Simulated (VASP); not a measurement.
# FeP: structure and properties in VASP, part 5 of 6

Wanted: the relaxed cell of FeP and its properties. The start is a cell from a database of measured crystal structures.

VASP 6.6.1; r2SCAN, spin-polarised from a ferromagnetic start; plane waves and PAW (Fe, P).

Still holding for the runs below: The magnetic state follows from one typed start and may not be the lowest. Experiment finds antiferromagnetic order in this phase (below 120 K, arxiv:2003.10968), so this ferromagnetic run describes another state. The k-mesh is coarse for a metal.

So far, moment of the cell, from the last line of the log (μB): step 2 (full relaxation (r2SCAN)) 1.94; step 6 (total and projected DOS (r2SCAN)) 1.96; step 7 (field gradients at the nuclei (r2SCAN)) 1.94; step 8 (volume scan with r2SCAN) 1.93.

**9. Volume scan with r2SCAN (run 2)**

Input file INCAR:

```
SYSTEM = FeP
PREC = Accurate
ENCUT = 400
EDIFF = 1E-06
NELM = 100
ISMEAR = 0
SIGMA = 0.05
LREAL = .FALSE.
ALGO = Normal
METAGGA = R2SCAN
LASPH = .TRUE.
NBANDS = 40
ISPIN = 2
MAGMOM = 0.545 0.545 0.545 0.545 -0.023 -0.023 -0.023 -0.023
LMAXMIX = 4
LORBIT = 11
LWAVE = .FALSE.
LCHARG = .FALSE.
KPAR = 4
ISIF = 2
```

Input file POSCAR:

```
FeP
1.0
    5.0639416658      0.0000000000      0.0000000000
    0.0000000000      2.9979026677      0.0000000000
    0.0000000000      0.0000000000      5.6328650951
Fe P
4 4
Direct
    0.0011990440      0.7500000000      0.2014574604
    0.9988009560      0.2500000000      0.7985425396
    0.4988009560      0.2500000000      0.7014574604
    0.5011990440      0.7500000000      0.2985425396
    0.8096038199      0.7500000000      0.5674199186
    0.1903961801      0.2500000000      0.4325800814
    0.6903961801      0.2500000000      0.0674199186
    0.3096038199      0.7500000000      0.9325800814
```

Input file KPOINTS:

```
Automatic mesh
0
Gamma
4 6 4
0 0 0
```

PAW data sets: Fe and P (PBE family, release 64).

On the command line:

```sh
mpirun -np 4 vasp_std
```

The log of the run:

```text
[... set-up lines as in an earlier step ...]
 entering main loop
       N       E                     dE             d eps       ncg     rms          rms(c)
DAV:   1     0.347583179578E+03    0.34758E+03   -0.18390E+04  5760   0.124E+03
DAV:   2    -0.730474547721E+02   -0.42063E+03   -0.39539E+03  5760   0.335E+02
DAV:   3    -0.109627125541E+03   -0.36580E+02   -0.34340E+02  6728   0.115E+02
DAV:   4    -0.111420697137E+03   -0.17936E+01   -0.17791E+01  7736   0.246E+01
DAV:   5    -0.111470277137E+03   -0.49580E-01   -0.49559E-01  7696   0.381E+00    0.407E+01
DAV:   6    -0.107931242782E+03    0.35390E+01   -0.10975E+02  7440   0.137E+02    0.295E+01
DAV:   7    -0.961318801094E+02    0.11799E+02   -0.43245E+01  6608   0.994E+01    0.119E+01
DAV:   8    -0.967760080191E+02   -0.64413E+00   -0.54084E+00  7104   0.111E+01    0.550E+00
DAV:   9    -0.965593327599E+02    0.21668E+00   -0.50379E-01  8312   0.920E+00    0.155E+00
DAV:  10    -0.965621740764E+02   -0.28413E-02   -0.78666E-02  8976   0.184E+00    0.748E-01
DAV:  11    -0.965646950854E+02   -0.25210E-02   -0.42123E-03  8008   0.631E-01    0.303E-01
DAV:  12    -0.965650528699E+02   -0.35778E-03   -0.14419E-03  7296   0.392E-01    0.124E-01
DAV:  13    -0.965650618533E+02   -0.89834E-05   -0.26667E-04  8824   0.141E-01    0.830E-02
DAV:  14    -0.965650756785E+02   -0.13825E-04   -0.49485E-05  8816   0.538E-02    0.548E-02
DAV:  15    -0.965650675953E+02    0.80833E-05   -0.34247E-05  7272   0.783E-02    0.149E-02
DAV:  16    -0.965650687285E+02   -0.11332E-05   -0.76497E-06  7864   0.223E-02    0.454E-03
DAV:  17    -0.965650691476E+02   -0.41919E-06   -0.78777E-07  3536   0.897E-03
   1 F= -.96565069E+02 E0= -.96564453E+02  d E =-.123318E-02  mag=     1.9374
```

Run time: 67 s. Hardware: 4 MPI ranks of Intel Xeon 6975P-C (Granite Rapids), shared host; peak memory 1 GiB.

Parts of OUTCAR (step 9):

```text
   ENCUT  =  400.0 eV  29.40 Ry    5.42 a.u.   8.26  4.89  9.19*2*pi/ulx,y,z

   NELECT =      52.0000    total number of electrons

 E-fermi :  10.3944

 spin component 1
 k-point     1 :       0.0000    0.0000    0.0000
  band No.  band energies     occupation
    ...
     23       9.2049      1.00000
     24       9.2420      1.00000
     25       9.3033      1.00000
     26       9.6266      1.00000
     27       9.6453      1.00000
     28      10.5373      0.00003
     29      11.8432      0.00000
     30      12.2026      0.00000
     31      13.7308      0.00000
     32      13.8560      0.00000
    ...

 k-point     2 :       0.2500    0.0000    0.0000
  band No.  band energies     occupation
    ...
     22       8.8845      1.00000
     23       8.9967      1.00000
     24       9.2961      1.00000
     25       9.5467      1.00000
     26       9.5952      1.00000
     27      10.5064      0.00077
     28      10.6694      0.00000
     29      12.4551      0.00000
     30      12.5930      0.00000
     31      12.7674      0.00000
    ...

  Total        5.9330050      4.8685144      6.1727098      0.0000000      0.0000000      0.0000000
  in kB      111.1603029     91.2160925    115.6513924      0.0000000      0.0000000      0.0000000
  external PRESSURE =     106.0092626 kB  Pullay stress =       0.0000000 kB

 POSITION                                       TOTAL-FORCE (eV/Angst)
 -----------------------------------------------------------------------------------
      0.00607      2.24843      1.13478        -0.095070     -0.000000     -0.144004
      5.05787      0.74948      4.49808         0.095070     -0.000000      0.144004
      2.52590      0.74948      3.95122         0.095070      0.000000     -0.144004
      2.53804      2.24843      1.68165        -0.095070      0.000000      0.144004
      4.09979      2.24843      3.19620         0.110331      0.000000     -0.035614
      0.96416      0.74948      2.43667        -0.110331      0.000000      0.035614
      3.49613      0.74948      0.37977        -0.110331      0.000000     -0.035614
      1.56782      2.24843      5.25310         0.110331      0.000000      0.035614
 -----------------------------------------------------------------------------------
    total drift:                                0.000000     -0.000000      0.000000

  FREE ENERGIE OF THE ION-ELECTRON SYSTEM (eV)
  ---------------------------------------------------
  free  energy   TOTEN  =       -96.5650691476 eV

  energy  without entropy=      -96.5638359663  energy(sigma->0) =      -96.56445256

 magnetization (x)
# of ion       s       p       d       tot
------------------------------------------
    1        0.007  -0.000   0.531   0.537
    2        0.007  -0.000   0.531   0.537
    3        0.007  -0.000   0.531   0.537
    4        0.007  -0.000   0.531   0.537
    5       -0.002  -0.018   0.000  -0.020
    6       -0.002  -0.018   0.000  -0.020
    7       -0.002  -0.018   0.000  -0.020
    8       -0.002  -0.018   0.000  -0.020
--------------------------------------------------
tot          0.017  -0.072   2.124   2.069

[... 5 parts as in an earlier step ...]

[... 16 further parts left out ...]
```

This step gave:

* free energy (TOTEN): -96.5651 eV
* energy at zero smearing: -96.5645 eV
* Fermi energy: 10.39 eV
* pressure: 10.60 GPa
* moment of the cell, from the last line of the log: 1.937 μB

Force by atom:

```tsv
atom	x (eV/Å)	y (eV/Å)	z (eV/Å)	size
Fe1	-0.095	0.000	-0.144	0.173
Fe2	0.095	0.000	0.144	0.173
Fe3	0.095	0.000	-0.144	0.173
Fe4	-0.095	0.000	0.144	0.173
P5	0.110	0.000	-0.036	0.116
P6	-0.110	0.000	0.036	0.116
P7	-0.110	0.000	-0.036	0.116
P8	0.110	0.000	0.036	0.116
```

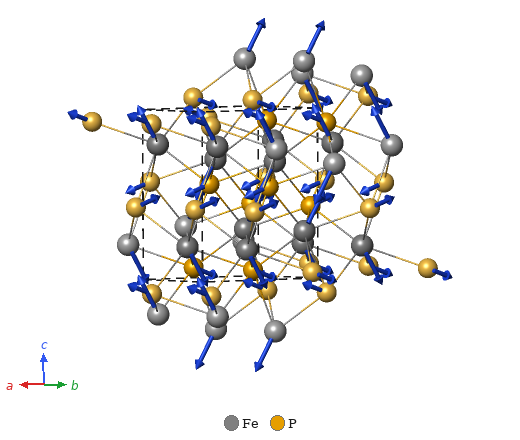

Force as arrows, the longest 0.173 eV/Å. 1×2×1 cells are drawn. Some periodic images of atoms are drawn too.

The pressure falls from 16.89 to 10.60 GPa.

**10. Volume scan with r2SCAN (run 3)**

INCAR is that of step 9.

POSCAR, as its differences from that of step 9:

```diff
@@ -2,5 +2,5 @@
 1.0
-    5.0639416658      0.0000000000      0.0000000000
-    0.0000000000      2.9979026677      0.0000000000
-    0.0000000000      0.0000000000      5.6328650951
+    5.0988665051      0.0000000000      0.0000000000
+    0.0000000000      3.0185785118      0.0000000000
+    0.0000000000      0.0000000000      5.6717136682
 Fe P
```

KPOINTS is that of step 9.

On the command line:

```sh
mpirun -np 4 vasp_std
```

The log of the run:

```text
[... set-up lines as in an earlier step ...]
 entering main loop
       N       E                     dE             d eps       ncg     rms          rms(c)
DAV:   1     0.343651309160E+03    0.34365E+03   -0.18460E+04  5760   0.124E+03
DAV:   2    -0.740276875251E+02   -0.41768E+03   -0.39280E+03  5760   0.333E+02
DAV:   3    -0.109876537673E+03   -0.35849E+02   -0.33591E+02  6880   0.113E+02
DAV:   4    -0.111629496904E+03   -0.17530E+01   -0.17394E+01  7736   0.241E+01
[...]
DAV:  15    -0.966547594173E+02    0.11729E-04   -0.32832E-05  7344   0.772E-02    0.223E-02
DAV:  16    -0.966547584246E+02    0.99273E-06   -0.12713E-05  8992   0.328E-02    0.578E-03
DAV:  17    -0.966547593040E+02   -0.87946E-06   -0.11926E-06  3640   0.851E-03
   1 F= -.96654759E+02 E0= -.96654145E+02  d E =-.122823E-02  mag=     1.9377
```

It took 67 s on 4 MPI ranks; peak memory 1.1 GiB.

Parts of OUTCAR (step 10):

```text
  Total        2.8347643      2.3331813      2.9561533     -0.0000000      0.0000000      0.0000000
  in kB       52.0279979     42.8221681     54.2559189     -0.0000000      0.0000000      0.0000000
  external PRESSURE =      49.7020283 kB  Pullay stress =       0.0000000 kB

 POSITION                                       TOTAL-FORCE (eV/Angst)
 -----------------------------------------------------------------------------------
      0.00611      2.26393      1.14261        -0.043610     -0.000000     -0.070973
      5.09275      0.75464      4.52910         0.043610     -0.000000      0.070973
      2.54332      0.75464      3.97847         0.043610      0.000000     -0.070973
      2.55555      2.26393      1.69325        -0.043610     -0.000000      0.070973
      4.12806      2.26393      3.21824         0.055049     -0.000000     -0.017326
      0.97080      0.75464      2.45347        -0.055049     -0.000000      0.017326
      3.52024      0.75464      0.38239        -0.055049     -0.000000     -0.017326
      1.57863      2.26393      5.28933         0.055049     -0.000000      0.017326
 -----------------------------------------------------------------------------------
    total drift:                                0.000000     -0.000000     -0.000000

  FREE ENERGIE OF THE ION-ELECTRON SYSTEM (eV)
  ---------------------------------------------------
  free  energy   TOTEN  =       -96.6547593040 eV

  energy  without entropy=      -96.6535310758  energy(sigma->0) =      -96.65414519

 magnetization (x)
# of ion       s       p       d       tot
------------------------------------------
    1        0.006  -0.001   0.535   0.541
    2        0.006  -0.001   0.535   0.541
    3        0.006  -0.001   0.535   0.541
    4        0.006  -0.001   0.535   0.541
    5       -0.002  -0.019   0.000  -0.021
    6       -0.002  -0.019   0.000  -0.021
    7       -0.002  -0.019   0.000  -0.021
    8       -0.002  -0.019   0.000  -0.021
--------------------------------------------------
tot          0.016  -0.079   2.140   2.077

[... 1 part as in an earlier step ...]

[... 2 further parts left out ...]
[key lines of the parts left out:]
E-fermi :  10.0769
```

The pressure falls from 10.60 to 4.97 GPa.

The run ends at a pressure of 4.97 GPa, with forces up to 0.083 eV/Å.

**11. Volume scan with r2SCAN (run 4)**

INCAR is that of step 10.

POSCAR, as its differences from that of step 10:

```diff
@@ -2,5 +2,5 @@
 1.0
-    5.0988665051      0.0000000000      0.0000000000
-    0.0000000000      3.0185785118      0.0000000000
-    0.0000000000      0.0000000000      5.6717136682
+    5.1333193509      0.0000000000      0.0000000000
+    0.0000000000      3.0389749313      0.0000000000
+    0.0000000000      0.0000000000      5.7100372204
 Fe P
```

KPOINTS is that of step 10.

On the command line:

```sh
mpirun -np 4 vasp_std
```

The log of the run:

```text
[... set-up lines as in an earlier step ...]
 entering main loop
       N       E                     dE             d eps       ncg     rms          rms(c)
[... 15 cycles as in an earlier step ...]
DAV:  16    -0.966852517521E+02    0.28476E-05   -0.78455E-06  8000   0.302E-02    0.976E-03
DAV:  17    -0.966852529608E+02   -0.12086E-05   -0.25858E-06  3952   0.113E-02    0.202E-03
DAV:  18    -0.966852533654E+02   -0.40459E-06   -0.92712E-07  3496   0.688E-03
   1 F= -.96685253E+02 E0= -.96684577E+02  d E =-.135309E-02  mag=     1.9407
```

Elapsed: 70 s, on 4 MPI ranks; peak memory 1.1 GiB; 4.1 min of CPU time.

OUTCAR, selected parts (step 11):

```text
  Total       -0.0405560     -0.0202165     -0.0359380      0.0000000      0.0000000      0.0000000
  in kB       -0.7294595     -0.3636234     -0.6463983      0.0000000      0.0000000      0.0000000
  external PRESSURE =      -0.5798271 kB  Pullay stress =       0.0000000 kB

 POSITION                                       TOTAL-FORCE (eV/Angst)
 -----------------------------------------------------------------------------------
      0.00616      2.27923      1.15033         0.003662     -0.000000     -0.004159
      5.12716      0.75974      4.55971        -0.003662      0.000000      0.004159
      2.56050      0.75974      4.00535        -0.003662      0.000000     -0.004159
      2.57281      2.27923      1.70469         0.003662     -0.000000      0.004159
      4.15595      2.27923      3.23999         0.003344     -0.000000      0.000589
      0.97736      0.75974      2.47005        -0.003344     -0.000000     -0.000589
      3.54402      0.75974      0.38497        -0.003344     -0.000000      0.000589
      1.58930      2.27923      5.32507         0.003344     -0.000000     -0.000589
 -----------------------------------------------------------------------------------
    total drift:                                0.000000     -0.000000     -0.000000

  FREE ENERGIE OF THE ION-ELECTRON SYSTEM (eV)
  ---------------------------------------------------
  free  energy   TOTEN  =       -96.6852533654 eV

  energy  without entropy=      -96.6839002752  energy(sigma->0) =      -96.68457682

[... 3 parts as in an earlier step ...]

[... 1 further part left out ...]
[key lines of the parts left out:]
E-fermi :   9.7724
```

The pressure falls from 4.97 to -0.06 GPa, so it vanishes between these two volumes.

**12. Volume scan with r2SCAN (run 5)**

INCAR is that of step 11.

POSCAR, as its differences from that of step 11:

```diff
@@ -2,5 +2,5 @@
 1.0
-    5.1333193509      0.0000000000      0.0000000000
-    0.0000000000      3.0389749313      0.0000000000
-    0.0000000000      0.0000000000      5.7100372204
+    5.1673158340      0.0000000000      0.0000000000
+    0.0000000000      3.0591011796      0.0000000000
+    0.0000000000      0.0000000000      5.7478531385
 Fe P
```

KPOINTS is that of step 11.

On the command line:

```sh
mpirun -np 4 vasp_std
```

The log of the run:

```text
[... set-up lines as in an earlier step ...]
 entering main loop
       N       E                     dE             d eps       ncg     rms          rms(c)
DAV:   1     0.339276698154E+03    0.33928E+03   -0.18350E+04  5760   0.122E+03
DAV:   2    -0.744902329549E+02   -0.41377E+03   -0.38933E+03  5760   0.330E+02
DAV:   3    -0.110060928444E+03   -0.35571E+02   -0.33228E+02  6840   0.112E+02
DAV:   4    -0.111876835199E+03   -0.18159E+01   -0.18017E+01  7784   0.243E+01
[...]
DAV:  16    -0.966630766464E+02    0.17093E-05   -0.74458E-06  7936   0.281E-02    0.843E-03
DAV:  17    -0.966630776934E+02   -0.10469E-05   -0.20961E-06  3904   0.935E-03    0.282E-03
DAV:  18    -0.966630782179E+02   -0.52456E-06   -0.57712E-07  3496   0.488E-03
   1 F= -.96663078E+02 E0= -.96662180E+02  d E =-.179626E-02  mag=     1.9572
```

Run time: 69 s. Hardware: 4 MPI ranks; peak memory 1.1 GiB; 4 min of CPU time.

Parts of OUTCAR (step 12):

```text
  Total       -2.6942881     -2.1544713     -2.8048675      0.0000000      0.0000000      0.0000000
  in kB      -47.5105550    -37.9915292    -49.4604916      0.0000000      0.0000000      0.0000000
  external PRESSURE =     -44.9875253 kB  Pullay stress =       0.0000000 kB

 POSITION                                       TOTAL-FORCE (eV/Angst)
 -----------------------------------------------------------------------------------
      0.00620      2.29433      1.15795         0.047505     -0.000000      0.054860
      5.16112      0.76478      4.58991        -0.047505      0.000000     -0.054860
      2.57746      0.76478      4.03187        -0.047505      0.000000      0.054860
      2.58985      2.29433      1.71598         0.047505     -0.000000     -0.054860
      4.18348      2.29433      3.26145        -0.045249     -0.000000      0.020003
      0.98384      0.76478      2.48641         0.045249     -0.000000     -0.020003
      3.56750      0.76478      0.38752         0.045249     -0.000000      0.020003
      1.59982      2.29433      5.36033        -0.045249     -0.000000     -0.020003
 -----------------------------------------------------------------------------------
    total drift:                                0.000000     -0.000000      0.000000

  FREE ENERGIE OF THE ION-ELECTRON SYSTEM (eV)
  ---------------------------------------------------
  free  energy   TOTEN  =       -96.6630782179 eV

  energy  without entropy=      -96.6612819611  energy(sigma->0) =      -96.66218009

 magnetization (x)
# of ion       s       p       d       tot
------------------------------------------
    1        0.006  -0.001   0.548   0.552
    2        0.006  -0.001   0.548   0.552
    3        0.006  -0.001   0.548   0.552
    4        0.006  -0.001   0.548   0.552
    5       -0.003  -0.022   0.000  -0.025
    6       -0.003  -0.022   0.000  -0.025
    7       -0.003  -0.022   0.000  -0.025
    8       -0.003  -0.022   0.000  -0.025
--------------------------------------------------
tot          0.013  -0.094   2.191   2.110

[... 1 part as in an earlier step ...]

[... 2 further parts left out ...]
[key lines of the parts left out:]
E-fermi :   9.4841
```

The pressure falls from -0.06 to -4.50 GPa.

The run ends at a pressure of -4.50 GPa, with forces up to 0.073 eV/Å.

**13. Volume scan with r2SCAN (run 6)**

INCAR is that of step 12.

POSCAR, as its differences from that of step 12:

```diff
@@ -2,5 +2,5 @@
 1.0
-    5.1673158340      0.0000000000      0.0000000000
-    0.0000000000      3.0591011796      0.0000000000
-    0.0000000000      0.0000000000      5.7478531385
+    5.2008707732      0.0000000000      0.0000000000
+    0.0000000000      3.0789660296      0.0000000000
+    0.0000000000      0.0000000000      5.7851779060
 Fe P
```

KPOINTS is that of step 12.

On the command line:

```sh
mpirun -np 4 vasp_std
```

The log of the run:

```text
[... set-up lines as in an earlier step ...]
 entering main loop
       N       E                     dE             d eps       ncg     rms          rms(c)
DAV:   1     0.337655888669E+03    0.33766E+03   -0.18404E+04  5760   0.122E+03
DAV:   2    -0.744854598514E+02   -0.41214E+03   -0.38857E+03  5760   0.329E+02
DAV:   3    -0.110089914612E+03   -0.35604E+02   -0.33239E+02  6832   0.111E+02
DAV:   4    -0.111912519003E+03   -0.18226E+01   -0.18058E+01  7712   0.243E+01
[...]
DAV:  15    -0.965939525052E+02   -0.15888E-05   -0.31514E-05  7072   0.613E-02    0.230E-02
DAV:  16    -0.965939510773E+02    0.14280E-05   -0.85570E-06  8368   0.289E-02    0.788E-03
DAV:  17    -0.965939520050E+02   -0.92769E-06   -0.15979E-06  3768   0.881E-03
   1 F= -.96593952E+02 E0= -.96592819E+02  d E =-.226508E-02  mag=     1.9938
```

Wall time 66 s (4 MPI ranks); peak memory 1.1 GiB.

Parts of OUTCAR (step 13):

```text
  Total       -5.1727528     -4.1010889     -5.3941190      0.0000000      0.0000000      0.0000000
  in kB      -89.4611817    -70.9270804    -93.2896420      0.0000000      0.0000000      0.0000000
  external PRESSURE =     -84.5593014 kB  Pullay stress =       0.0000000 kB

 POSITION                                       TOTAL-FORCE (eV/Angst)
 -----------------------------------------------------------------------------------
      0.00624      2.30922      1.16547         0.087103      0.000000      0.106271
      5.19463      0.76974      4.61971        -0.087103     -0.000000     -0.106271
      2.59420      0.76974      4.05806        -0.087103      0.000000      0.106271
      2.60667      2.30922      1.72712         0.087103      0.000000     -0.106271
      4.21064      2.30922      3.28263        -0.090840      0.000000      0.041683
      0.99023      0.76974      2.50255         0.090840      0.000000     -0.041683
      3.59066      0.76974      0.39004         0.090840      0.000000      0.041683
      1.61021      2.30922      5.39514        -0.090840      0.000000     -0.041683
 -----------------------------------------------------------------------------------
    total drift:                                0.000000     -0.000000     -0.000000

  FREE ENERGIE OF THE ION-ELECTRON SYSTEM (eV)
  ---------------------------------------------------
  free  energy   TOTEN  =       -96.5939520050 eV

  energy  without entropy=      -96.5916869298  energy(sigma->0) =      -96.59281947

 magnetization (x)
# of ion       s       p       d       tot
------------------------------------------
    1        0.006  -0.002   0.561   0.566
    2        0.006  -0.002   0.561   0.566
    3        0.006  -0.002   0.561   0.566
    4        0.006  -0.002   0.561   0.566
    5       -0.003  -0.024   0.000  -0.027
    6       -0.003  -0.024   0.000  -0.027
    7       -0.003  -0.024   0.000  -0.027
    8       -0.003  -0.024   0.000  -0.027
--------------------------------------------------
tot          0.012  -0.101   2.244   2.155

[... 1 part as in an earlier step ...]

[... 2 further parts left out ...]
[key lines of the parts left out:]
E-fermi :   9.2153
```

The pressure falls from -4.50 to -8.46 GPa.

The run ends at a pressure of -8.46 GPa, with forces up to 0.14 eV/Å.

(Part 5 of 6 ends here.)

[Lines on the potential files, build, host, timing and source positions are cut from VASP's logs without a mark.]

[Logs are printed without paths, hosts, clocks, repeated set-up lines and the standing remarks that a program may print on its own settings, such as how far it seeks lower states.]

[Hosts, paths, dates, database ids (printed as entryN), source tags and the programs' standing remarks are cut or masked in the printed files.]

[A measured line is paired with the nearest computed mode of its activity, which favours agreement.]

[In band tables of VASP the shares of atoms and orbitals are scaled to a sum of 1 inside the atoms' spheres.]
